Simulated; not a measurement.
# Single-point calculation of Al$_{3}$Sb$_{2}$P

- system: Al$_{3}$Sb$_{2}$P (P6/mmm, 6 atoms in the cell)
- method: DFT PBE, scalar-relativistic, plane waves, PAW, no spin polarisation

The structure was made by a generator, so it may or may not be a known phase. Figures and captions count atoms from 1; the log counts them from 0 in places.

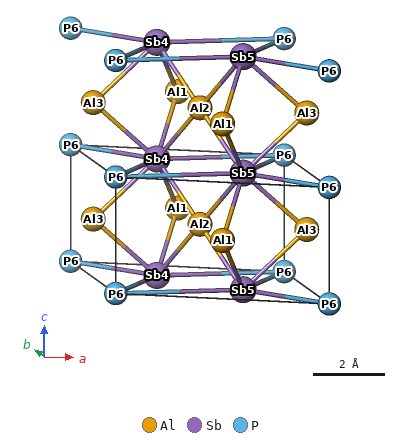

Figure 1. The input geometry (ball-and-stick view of the cell of the calculation, repeated 1 × 1 × 2, seen slightly off an axis; atoms are numbered from 1 in the order of the input). An atom can appear more than once, as a periodic image.

**The input**
```yaml
crystal:
  lattice:
    - [6.37556568, 0.0, 0.0]
    - [-3.18778284, 5.52140185, 0.0]
    - [0.0, 0.0, 3.3367998]
  atoms:
    - { symbol: Al, position: [0.5, 0.0, 0.5] }
    - { symbol: Al, position: [0.5, 0.5, 0.5] }
    - { symbol: Al, position: [0.0, 0.5, 0.5] }
    - { symbol: Sb, position: [0.33333333, 0.66666667, 0.0] }
    - { symbol: Sb, position: [0.66666667, 0.33333333, 0.0] }
    - { symbol: P, position: [0.0, 0.0, 0.0] }
basis:
  ecutwfc: 420
kpoints:
  mp_grid: { grid: [3, 3, 6] }
hamiltonian:
  xc: pbe
scf:
  occupations: { method: gaussian, width: 0.1 }
  lower_state_search: "off"
output:
  forces: true
  stress: true
  eigenvalues: true
```

Run on 1 thread of AMD EPYC (Zen 3), 189 GiB of memory available, shared host.

Launched with:
```bash
dft run input.yaml --threads 1 --pin off --max-ram 2560MiB --backend cpu --events-out ev --progress --plain --runs-dir out
```

**The program's output**
```
Engine: dft, x86_64-unknown-linux-gnu
Pseudopotentials: kind: paw
Pseudopotential: Al, paw, valence charge 3, recommended cutoff 420 eV (normal), Al.paw
Pseudopotential: Sb, paw, valence charge 15, recommended cutoff 420 eV (normal), Sb.paw
Pseudopotential: P, paw, valence charge 5, recommended cutoff 420 eV (normal), P.paw
Functional definition: PBE
  parameter kappa = 0.804
  parameter beta = 0.06672455060314922
  exchange = pbe_x(kappa = kappa, mu = beta*pi^2/3)
  correlation = pbe_c(beta = beta)
Crystal: 6 atoms, lattice volume = 117.462 Å³
Basis set: ecut = 420 eV, 2291 PW (Γ), exchange–correlation on 90×90×48 points (8 copies of the dense FFT grid, shifted against one another)
Bands: 28, of which v1, the nominal top of the filled ones, is band 22 counted from 1 (21 counted from 0)
Symmetry: 24 space group operations
Space group: P6/mmm (ITA 191), of the structure as read, at distance tolerance 4.9e-5 Å
k-points: 12 of 54
Non-local potential: Al, projectors of the file, l = 0: 2, l = 1: 2, l = 2: 1
Non-local potential: Sb, projectors of the file, l = 0: 2, l = 1: 2, l = 2: 2, l = 3: 2
Non-local potential: P, projectors of the file, l = 0: 2, l = 1: 2, l = 2: 2
PAW form: soft (Blöchl's): semilocal exchange-correlation on the pseudo side does not see the compensation charge
PAW one-centre angular grid: Al, 110 points (default); XC on 64 Gauss nodes
PAW one-centre angular grid: Sb, 590 points (default); XC on 64 Gauss nodes
PAW one-centre angular grid: P, 110 points (default); XC on 64 Gauss nodes
Initial density: superposition of atomic densities (neutral atoms: chi_scale 0, normalization atom), corrected by the library's trained network
Initial wavefunctions: pseudopotential atomic-orbital guess
Functional: x = pbe(κ = 0.804, μ = 0.2195149727645171), c = pbe(β = 0.06672455060314922)
SCF iter   1: F=—  HF=-15329.647988 eV  |F-HF|=—  |Δ(HF+E_count)|=         —  Δρ=6.41e-3  dr2=7.30e-2  ethr=1.77e-3  ⟨swp⟩=8.8  Hψ=1897  notcnv=0
preconditioner: auto → Kerker (q_TF=auto, 2.316 Å⁻¹)  [metal: Δε(μ)=0.025 eV  Ē_g=7.616 eV  σ=0.100 eV  W_gap=0.14  n_scr=32 (ndim 8)  ℏωp=16.8 eV  f_vac=0.000  D(μ)=5.61/eV (n_scr^D=44)]
SCF iter   2: F=—  HF=-15329.637730 eV  |F-HF|=—  |Δ(HF+E_count)|=   1.03e-2  Δρ=2.91e-3  dr2=1.04e-2  ethr=1.66e-4  ⟨swp⟩=1.2  Hψ=438  notcnv=0
SCF iter   3: F=—  HF=-15329.635967 eV  |F-HF|=—  |Δ(HF+E_count)|=   1.76e-3  Δρ=1.39e-3  dr2=3.44e-3  ethr=2.37e-5  ⟨swp⟩=1.2  Hψ=323  notcnv=0
SCF iter   4: F=—  HF=-15329.635280 eV  |F-HF|=—  |Δ(HF+E_count)|=   6.87e-4  Δρ=2.61e-4  dr2=1.50e-4  ethr=7.81e-6  ⟨swp⟩=2.0  Hψ=412  notcnv=0
SCF iter   5: F=—  HF=-15329.635251 eV  |F-HF|=—  |Δ(HF+E_count)|=   2.92e-5  Δρ=7.70e-5  dr2=1.01e-5  ethr=3.40e-7  ⟨swp⟩=2.1  Hψ=468  notcnv=0
SCF iter   6: F=—  HF=-15329.635255 eV  |F-HF|=—  |Δ(HF+E_count)|=   4.54e-6  Δρ=2.32e-5  dr2=9.42e-7  ethr=2.29e-8  ⟨swp⟩=2.4  Hψ=523  notcnv=0
SCF iter   7: F=-15329.635255 eV  HF=-15329.635255 eV  |F-HF|=2.57e-8  |Δ(HF+E_count)|=   1.28e-7  Δρ=5.63e-6  dr2=7.59e-8  ethr=2.27e-10  ⟨swp⟩=8.8  Hψ=1588  notcnv=0
SCF 1 converged in 7 iterations: F = -15329.635255 eV  dr2 = 7.59e-8
  greatest PAW one-centre occupation: 0.996 electrons in one spin orbital (limit 2), on the Sb atom at site 4 (counted from 0), in its partial waves of l = 2
```

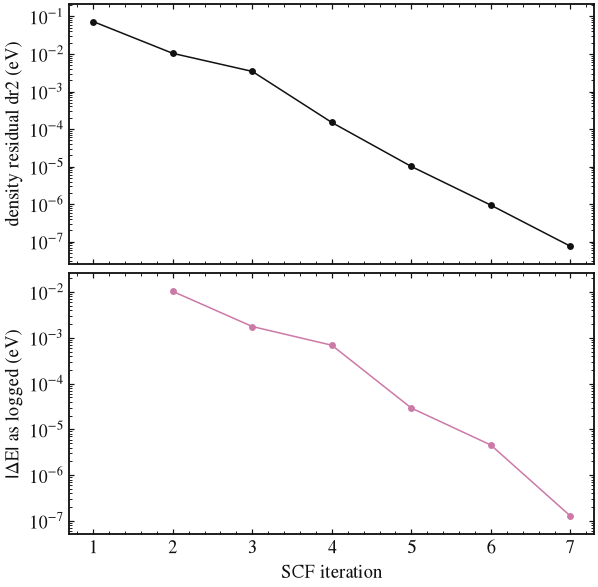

Figure 2. Convergence of the self-consistent field: density residual dr2 and size of the energy change against the SCF iteration. The residual falls at every step.

```
SCF converged after 7 iterations
Free energy (F): -15329.635255 eV
Harris-Foulkes:  -15329.635255 eV  (|F-HF|=2.57e-8)
Internal energy: -15329.601220 eV  (E = F + TS)
E sigma→0 (E₀):  -15329.618238 eV
Entropy (-TS):   -0.034035 eV (-5.673 meV/atom)
Fermi energy:    9.796526 eV
--- Per-component energies (eV) ---
  E_band       = -282.135821
  E_kinetic    = 570.531454
  E_local      = -3960.639631  (includes V_loc(G=0)·N_el)
  E_nonlocal   = 799.303411
  E_hartree    = 1836.726474
  E_xc         = -463.193028
  E_vxc        = -347.798453  (∫ρ·V_xc dr)
  E_paw        = -11128.368076  (= ΣΔE_a)
  E_vpaw       = -1016.976198  (= ΣTr[D̂ρ^β])
  E_aug_tail   = -0.000008  (compensation charges beyond the density's cutoff)
  E_ewald      = -2983.961816
  E_smearing   = -0.034035  (= −TS)
  E_closure    = -0.000000  (closes the sum)
  Σ components = -15329.635255   (vs F -15329.635255, Δ=0.00e0)
--- Forces (eV/Å), atoms counted from 1 ---
  atom   1  Al    -0.00000000     0.00000000     0.00000000
  atom   2  Al     0.00000000     0.00000000    -0.00000000
  atom   3  Al    -0.00000000     0.00000000     0.00000000
  atom   4  Sb     0.00000000    -0.00000000    -0.00000000
  atom   5  Sb     0.00000000     0.00000000     0.00000000
  atom   6  P      0.00000000    -0.00000000     0.00000000
  max |Σ_I F_I| component: 1.39e-17 eV/Å
--- Stress (GPa, compression-positive) ---
       23.145534       0.000000       0.000000
        0.000000      23.145534       0.000000
        0.000000       0.000000      42.185931
  P = ⅓ Tr σ = 29.4923 GPa (294.923 kbar)
--- Band table (eV; the first three rows and the last of 12) ---
  k-point 0: bands = ["-19.4665", "-19.4526", "-19.4289", "-19.4289", "-19.4246", "-19.4246", "-19.3715", "-19.3715", "-19.3544", "-19.3544", "-4.0899", "-1.8367", "0.5236", "2.1970", "2.1970", "4.7600", "4.7600", "8.4510", "9.5656", "9.5656", "10.4057", "11.6333", "11.9150", "12.2176", "14.0991", "14.2226", "14.2227", "14.3811"]
  k-point 1: bands = ["-19.4403", "-19.4388", "-19.4388", "-19.4322", "-19.4322", "-19.4264", "-19.3703", "-19.3703", "-19.3539", "-19.3539", "-3.7177", "-1.4779", "0.7536", "2.5824", "2.5824", "5.1251", "5.1251", "5.7277", "7.8539", "9.8426", "9.8426", "10.2307", "11.7289", "11.7289", "12.4449", "13.3282", "13.3282", "14.4208"]
  k-point 2: bands = ["-19.4584", "-19.4584", "-19.4474", "-19.4474", "-19.3875", "-19.3736", "-19.3678", "-19.3678", "-19.3529", "-19.3529", "-2.6290", "-0.4145", "1.3019", "2.4751", "3.6713", "3.6713", "4.5653", "6.1762", "6.1762", "8.1307", "8.7271", "8.7271", "10.3679", "10.3679", "10.9957", "10.9957", "13.3476", "15.3652"]
  k-point 11: bands = ["-19.4688", "-19.4616", "-19.4616", "-19.4543", "-19.3735", "-19.3658", "-19.3658", "-19.3477", "-19.3477", "-19.3454", "-0.5153", "-0.5153", "1.2431", "1.3224", "1.3224", "4.8796", "5.5764", "6.6337", "6.6337", "8.2386", "8.5529", "8.5529", "9.7201", "10.1839", "10.1839", "12.1063", "12.5901", "13.1531"]
```

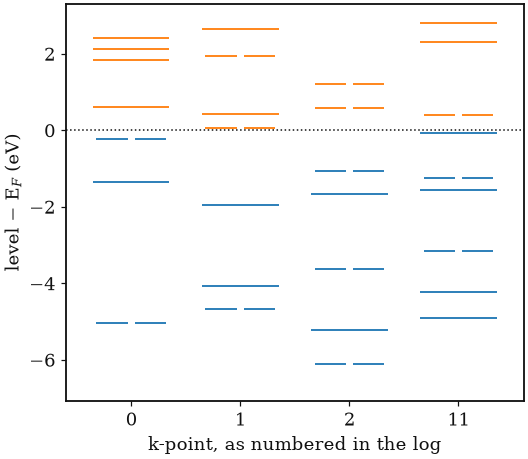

Figure 3. Kohn–Sham levels near the Fermi level (dotted) at the few k-points that the log prints; levels within 0.02 eV of each other stand side by side. The system is metallic on the full mesh.

**Summary**

- outcome: converged
- space group (tolerance 0.01 Å): P6/mmm (191)
- electrons treated: 44
- free energy: −15329.6353 eV
- Fermi energy: 9.797 eV
- gap on the k-point mesh: none (metallic)
- pressure: 29.49 GPa
- largest force (length of the vector): under 0.001 eV/Å
- wall time: 5.8 s
- peak memory: 0.39 GiB
